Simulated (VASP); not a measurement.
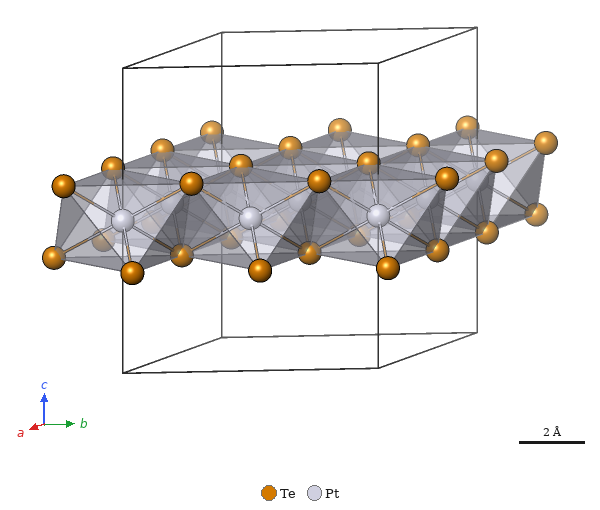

The input geometry (polyhedral view of the 2 × 2 repeat of the cell, with the vacuum cut short, seen slightly off an axis; polyhedra are completed across the faces of the cell).

# Single-point calculation of PtTe₂

PtTe₂ (slab, 3 atoms in the cell), computed with Kohn-Sham DFT of a periodic cell, PBE, VASP PAW PBE potentials, recommended, no spin polarisation (VASP 6.6.1).

The structure derives from an entry of the Crystallography Open Database. It belongs to a series of runs on one base structure; here: grid = ENCUT=460 k=7x7x1 vacuum=18 LDIPOL=True ISMEAR=0 SIGMA=0.05 EDIFF=1e-07.

INCAR:
```
PREC = Accurate
ENCUT = 460
EDIFF = 1E-7
ISMEAR = 0
SIGMA = 0.05
LREAL = False
LASPH = True
NELM = 120
ALGO = Normal
ISIF = 2
LWAVE = False
LCHARG = False
LDIPOL = True
IDIPOL = 3
DIPOL = 0.5 0.5 0.500
GGA = PE
NBANDS = 22
LVHAR = True
LVACPOTAV = True
```

KPOINTS:
```
Automatic mesh
0
Gamma
  7 7 1
```

POSCAR:
```
Te2Pt
1.0
    4.0100000000      0.0000000000      0.0000000000
   -2.0050000000      3.4727618700      0.0000000000
    0.0000000000      0.0000000000     20.6005000000
Te Pt
2 1
Direct
    0.6666666667      0.3333333333      0.4368825999
    0.3333333333      0.6666666667      0.5631174001
    0.0000000000      0.0000000000      0.5000000000
```

Command:
```bash
cat potpaw_PBE.64/Te/POTCAR potpaw_PBE.64/Pt/POTCAR > POTCAR
mpirun -np 1 vasp_std > vasp.out
```

OSZICAR:
```
N       E                     dE             d eps       ncg     rms          rms(c)
DAV:   1     0.132499742235E+03    0.13250E+03   -0.65227E+03   352   0.657E+02
DAV:   2    -0.219595131610E+01   -0.13470E+03   -0.12621E+03   472   0.130E+02
DAV:   3    -0.136295632074E+02   -0.11434E+02   -0.11343E+02   466   0.432E+01
DAV:   4    -0.138856077686E+02   -0.25604E+00   -0.25595E+00   478   0.682E+00
DAV:   5    -0.138894328255E+02   -0.38251E-02   -0.38250E-02   532   0.855E-01    0.127E+01
DAV:   6    -0.135310379264E+02    0.35839E+00   -0.23692E+00   400   0.109E+01    0.807E+00
DAV:   7    -0.134569650082E+02    0.74073E-01   -0.79766E-01   384   0.694E+00    0.303E+00
DAV:   8    -0.133928460047E+02    0.64119E-01   -0.11923E-01   424   0.275E+00    0.657E-01
DAV:   9    -0.133914474194E+02    0.13986E-02   -0.31732E-02   430   0.106E+00    0.285E-01
DAV:  10    -0.133915479124E+02   -0.10049E-03   -0.12956E-03   426   0.202E-01    0.299E-01
DAV:  11    -0.133916194759E+02   -0.71563E-04   -0.13118E-04   422   0.541E-02    0.110E-01
DAV:  12    -0.133915238466E+02    0.95629E-04   -0.22089E-04   400   0.111E-01    0.450E-02
DAV:  13    -0.133915576004E+02   -0.33754E-04   -0.51946E-05   400   0.352E-02    0.387E-02
DAV:  14    -0.133915794750E+02   -0.21875E-04   -0.22556E-06   398   0.698E-03    0.362E-02
DAV:  15    -0.133916052312E+02   -0.25756E-04   -0.26363E-06   396   0.673E-03    0.190E-02
DAV:  16    -0.133916272583E+02   -0.22027E-04   -0.24757E-06   416   0.626E-03    0.921E-03
DAV:  17    -0.133916344745E+02   -0.72162E-05   -0.10349E-06   398   0.505E-03    0.120E-02
DAV:  18    -0.133916370245E+02   -0.25500E-05   -0.12489E-07   378   0.206E-03    0.526E-03
DAV:  19    -0.133916398299E+02   -0.28053E-05   -0.10345E-07   308   0.119E-03    0.165E-03
DAV:  20    -0.133916403310E+02   -0.50115E-06   -0.29057E-08   320   0.115E-03    0.647E-04
DAV:  21    -0.133916407913E+02   -0.46027E-06   -0.31433E-08   306   0.915E-04    0.397E-04
DAV:  22    -0.133916409059E+02   -0.11463E-06   -0.28584E-09   358   0.211E-04    0.645E-04
DAV:  23    -0.133916410203E+02   -0.11439E-06   -0.93459E-10   344   0.154E-04    0.157E-04
DAV:  24    -0.133916411167E+02   -0.96397E-07   -0.67650E-10   358   0.112E-04
   1 F= -.13391641E+02 E0= -.13391641E+02  d E =-.666776E-11
```

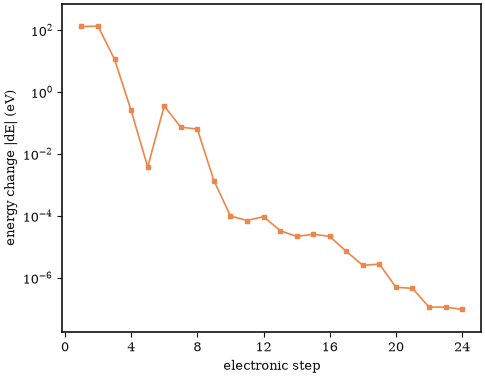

Convergence of the self-consistent field: energy change |dE| against the electronic step. It takes 24 electronic steps. The density is held fixed in the first few steps, and dE rises again when its update begins.

Parts of OUTCAR:
```
PREC = Accurate
   ENCUT = 460
   EDIFF = 1E-7
   ISMEAR = 0
   LREAL = False
   LASPH = True
   NELM = 120
   ISIF = 2
   GGA = PE

 Found      8 irreducible k-points:

 Following reciprocal coordinates:
            Coordinates               Weight
  0.000000  0.000000  0.000000      1.000000
  0.142857  0.000000  0.000000      6.000000
  0.285714  0.000000  0.000000      6.000000
  0.428571 -0.000000  0.000000      6.000000
  0.142857  0.142857  0.000000      6.000000
  0.285714  0.142857  0.000000     12.000000
   k-points           NKPTS =      8   k-points in BZ     NKDIM =      8   number of bands    NBANDS=     22
   number of dos      NEDOS =    301   number of ions     NIONS =      3
   total plane-waves  NPLWV = 112896
   dimension x,y,z NGX =    28 NGY =   28 NGZ =  144
   dimension x,y,z NGXF=    56 NGYF=   56 NGZF=  288
   ions per type =               2   1
   NGX,Y,Z   is equivalent  to a cutoff of  11.61, 11.61, 11.62 a.u.
   NGXF,Y,Z  is equivalent  to a cutoff of  23.22, 23.22, 23.24 a.u.
 SYSTEM =  unknown system
   PREC   = accura    normal or accurate (medium, high low for compatibility)
   ISTART =      0    job   : 0-new  1-cont  2-samecut
   ICHARG =      2    charge: 1-file 2-atom 10-const
   ISPIN  =      1    spin polarized calculation?
   LNONCOLLINEAR =      F non collinear calculations
   LSORBIT =      F    spin-orbit coupling
   LASPH  =      T    aspherical Exc in radial PAW
   ENCUT  =  460.0 eV  33.81 Ry    5.81 a.u.   7.01  7.01 36.03*2*pi/ulx,y,z
   NELM   =    120;   NELMIN=  2; NELMDL= -5     # of ELM steps
   EDIFF  = 0.1E-06   stopping-criterion for ELM
   LREAL  =      F    real-space projection
   EDIFFG = 0.1E-05   stopping-criterion for IOM
   NSW    =      0    number of steps for IOM
   IBRION =     -1    ionic relax: 0-MD 1-quasi-New 2-CG
   NFREE  =      0    steps in history (QN), initial steepest desc. (CG)
   ISIF   =      2    stress and relaxation
   ISYM   =      2    0-nonsym 1-usesym 2-fastsym
   POTIM  = 0.5000    time-step for ionic-motion
   TEBEG  =    0.0;   TEEND  =   0.0 temperature during run
   PSTRESS=    0.0 pullay stress
   NELECT =      22.0000    total number of electrons
   NUPDOWN=      -1.0000    fix difference up-down
   EMIN   =  10.00;   EMAX   =-10.00  energy-range for DOS
   EFERMI =   0.00;   METHOD = LEGACY
   ISMEAR =     0;   SIGMA  =   0.05  broadening in eV -4-tet -1-fermi 0-gaus
   EFERMI_NEDOS =   21; number of points for ismear=-14 and -15
   IALGO  =     38    algorithm
   IMIX   =      4    mixing-type and parameters
     AMIX     =   0.40;   BMIX     =  1.00
     AMIX_MAG =   1.60;   BMIX_MAG =  1.00
  volume/ion in A,a.u.               =      95.63       645.32
  Fermi-wavevector in a.u.,A,eV,Ry     =   0.695531  1.314364  6.582006  0.483764
  Thomas-Fermi vector in A             =   1.778330
   LORBIT       =      0    0 simple, 1 ext, 2 COOP (PROOUT), +10 PAW based schemes
   GGA     = PE    functional components
   LHFCALC =     F    Hartree Fock is set to
   AEXX    =    0.0000 exact exchange contribution
   IVDW    =     0    specifies the selected vdW correction
   LEPSILON=     F    determine dielectric tensor
   LRPA    =     F    only Hartree local field effects (RPA)
 non-spin polarized calculation
 Gauss-broadening in eV      SIGMA  =   0.05
  energy-cutoff  :      460.00
  volume of cell :      286.88
 maximum number of plane-waves:      6448
 NGX is ok and might be reduce to    28
   NGX = 13   NGY = 13   NGZ = 73

 number of electron      21.9999999 magnetization

 dipolmoment           0.000000      0.000000      0.000000 electrons x Angstroem

 Free energy of the ion-electron system (eV)
  ---------------------------------------------------
  ext. energy  EPLUGINS =         0.00000000
  ---------------------------------------------------
  free energy    TOTEN  =       -13.39164112 eV

  energy without entropy =      -13.39164112  energy(sigma->0) =      -13.39164112

 E-fermi :  -1.2568     XC(G=0):  -3.3546     alpha+bet : -3.3724

 val. band max:       -1.4807824061   @ k =   0.1429   0.1429   0.0000
 cond. band min:      -0.4415109098   @ k =   0.2857   0.0000   0.0000
 fundamental gap:      1.0392714963
 Fermi energy:        -1.2568093125

 k-point     1 :       0.0000    0.0000    0.0000
  band No.  band energies     occupation
      1     -14.7163      2.00000
      2     -12.2641      2.00000
      3      -6.9842      2.00000
      4      -6.9842      2.00000
      5      -6.6451      2.00000
      6      -5.0078      2.00000
      7      -5.0078      2.00000
      8      -3.2443      2.00000
      9      -2.0171      2.00000
     10      -1.5667      2.00000
     11      -1.5667      2.00000
     12       1.0117      0.00000
     13       1.0117      0.00000
     14       2.4033      0.00000
     15       2.4426      0.00000
     16       3.2710      0.00000
     17       3.4744      0.00000
     18       4.3210      0.00000
     19       4.6404      0.00000
     20       4.6404      0.00000
     21       4.7357      0.00000
     22       5.9543      0.00000

 k-point     2 :       0.1429    0.0000    0.0000
  band No.  band energies     occupation
      1     -14.4877      2.00000
      2     -12.2949      2.00000
      3      -6.9910      2.00000
      4      -6.8614      2.00000
      5      -6.4718      2.00000
      6      -5.2130      2.00000
      7      -5.1102      2.00000
      8      -3.7186      2.00000
      9      -2.1627      2.00000
     10      -1.8202      2.00000
     11      -1.6475      2.00000
     12      -0.1706      0.00000
     13       0.7647      0.00000
     14       2.9055      0.00000
     15       2.9554      0.00000
     16       3.2817      0.00000
     17       3.8526      0.00000
     18       4.2172      0.00000
     19       4.8733      0.00000
     20       5.3961      0.00000
     21       5.4816      0.00000
     22       6.3073      0.00000

 k-point     3 :       0.2857    0.0000    0.0000
  band No.  band energies     occupation
      1     -13.8663      2.00000
      2     -12.3949      2.00000
      3      -7.0110      2.00000
      4      -6.5892      2.00000
      5      -6.2794      2.00000
      6      -5.7237      2.00000
      7      -5.1964      2.00000
      8      -4.3522      2.00000
      9      -3.1023      2.00000
     10      -2.6616      2.00000
     11      -1.9165      2.00000
     12      -0.4415      0.00000
     13       0.7077      0.00000
     14       2.2080      0.00000
     15       3.5836      0.00000
     16       3.7860      0.00000
     17       4.5438      0.00000
     18       4.8423      0.00000
     19       5.1409      0.00000
     20       6.3929      0.00000
     21       6.6009      0.00000
     22       6.6726      0.00000

 k-point     4 :       0.4286   -0.0000    0.0000
  band No.  band energies     occupation
      1     -13.1031      2.00000
      2     -12.6031      2.00000
      3      -7.7718      2.00000
      4      -6.4343      2.00000
      5      -6.0037      2.00000
      6      -5.4578      2.00000
      7      -4.8857      2.00000
      8      -4.5395      2.00000
      9      -4.0050      2.00000
     10      -3.6546      2.00000
     11      -2.8008      2.00000
     12       0.2592      0.00000
     13       0.8225      0.00000
     14       1.8110      0.00000
     15       3.7009      0.00000
     16       4.3700      0.00000
     17       4.9559      0.00000
     18       5.6461      0.00000
     19       5.8715      0.00000
     20       6.1023      0.00000
     21       6.4374      0.00000
     22       6.6792      0.00000

 k-point     5 :       0.1429    0.1429    0.0000
  band No.  band energies     occupation
      1     -14.0611      2.00000
      2     -12.3580      2.00000
      3      -6.9251      2.00000
      4      -6.6881      2.00000
      5      -6.2550      2.00000
      6      -5.5067      2.00000
      7      -5.3751      2.00000
      8      -4.3284      2.00000
      9      -2.7057      2.00000
     10      -2.5927      2.00000
     11      -1.4808      2.00000
     12      -0.2341      0.00000
     13      -0.0784      0.00000
     14       3.3406      0.00000
     15       3.4404      0.00000
     16       3.5455      0.00000
     17       4.4398      0.00000
     18       4.4758      0.00000
     19       4.9663      0.00000
     20       5.9060      0.00000
     21       6.0813      0.00000
     22       6.5670      0.00000

 k-point     6 :       0.2857    0.1429    0.0000
  band No.  band energies     occupation
      1     -13.3582      2.00000
      2     -12.4847      2.00000
      3      -7.2118      2.00000
      4      -6.6373      2.00000
      5      -6.2308      2.00000
      6      -5.5256      2.00000
      7      -5.3137      2.00000
      8      -4.6351      2.00000
      9      -3.7057      2.00000
     10      -3.3068      2.00000
     11      -2.2118      2.00000
     12      -0.2437      0.00000
     13       0.2974      0.00000
     14       2.7139      0.00000
     15       3.9983      0.00000
     16       4.4384      0.00000
     17       5.2309      0.00000
     18       5.3340      0.00000
     19       5.6066      0.00000
     20       5.7899      0.00000
     21       6.5036      0.00000
     22       6.6586      0.00000

 [... further k-points ...]

------------------------ aborting loop because EDIFF is reached ----------------------------------------

  FORCE on cell =-STRESS in cart. coord.  units (eV):
  Direction    XX          YY          ZZ          XY          YZ          ZX
  --------------------------------------------------------------------------------------
  -------------------------------------------------------------------------------------
  Total        2.5598840      2.5598840      2.8148606     -0.0000000      0.0000000     -0.0000000
  in kB       14.2966315     14.2966315     15.7206443     -0.0000000      0.0000000     -0.0000000
  external PRESSURE =      14.7713024 kB  Pullay stress =       0.0000000 kB

 VOLUME and BASIS-vectors are now :
 -----------------------------------------------------------------------------
  energy-cutoff  :      460.00
  volume of cell :      286.88
      direct lattice vectors                 reciprocal lattice vectors
     4.010000000  0.000000000  0.000000000     0.249376559  0.143977623  0.000000000
    -2.005000000  3.472761870  0.000000000     0.000000000  0.287955246  0.000000000
     0.000000000  0.000000000 20.600500000     0.000000000  0.000000000  0.048542511

 POSITION                                       TOTAL-FORCE (eV/Angst)
 -----------------------------------------------------------------------------------
      2.00500      1.15759      9.00000         0.000000      0.000000     -1.085428
     -0.00000      2.31517     11.60050        -0.000000     -0.000000      1.085428
      0.00000      0.00000     10.30025         0.000000      0.000000      0.000000
 -----------------------------------------------------------------------------------
    total drift:                                0.000000     -0.000000      0.000000

  FREE ENERGIE OF THE ION-ELECTRON SYSTEM (eV)
  ---------------------------------------------------
  free  energy   TOTEN  =       -13.3916411167 eV

  energy  without entropy=      -13.3916411167  energy(sigma->0) =      -13.39164112

 vacuum level on the upper side and lower side of the slab         3.345         3.345
```

CONTCAR:
```
Te2Pt
   1.00000000000000
     4.0099999999999998    0.0000000000000000    0.0000000000000000
    -2.0049999999999999    3.4727618699999998    0.0000000000000000
     0.0000000000000000    0.0000000000000000   20.6005000000000003
  Te              Pt
     2     1
Direct
     0.6666666667000030    0.3333333332999970    0.4368825999000023
     0.3333333332999970    0.6666666667000030    0.5631174000999977
     0.0000000000000000    0.0000000000000000    0.5000000000000000

  0.00000000E+00  0.00000000E+00  0.00000000E+00
  0.00000000E+00  0.00000000E+00  0.00000000E+00
  0.00000000E+00  0.00000000E+00  0.00000000E+00
```

Results in brief:

| quantity | value |
| --- | --- |
| outcome | converged |
| electrons treated | 22 |
| free energy | −13.3916 eV |
| Fermi energy | −1.257 eV |
| gap on the k-point mesh | 1.04 eV |
| largest force (length of the vector) | 1.085 eV/Å |
| hardware | 1 thread of AMD EPYC (Zen 5), 450 GiB of memory available, shared host |
| wall time | 48 s |
| peak memory | 0.29 GiB |

Notes:

Settings chosen away from the usual ones: grid = ENCUT=460 k=7x7x1 vacuum=18 LDIPOL=True ISMEAR=0 SIGMA=0.05 EDIFF=1e-07. The settings depart from the standard set-up of this series, which can bear on the numbers. Spin–orbit coupling is left out, which matters for Pt.
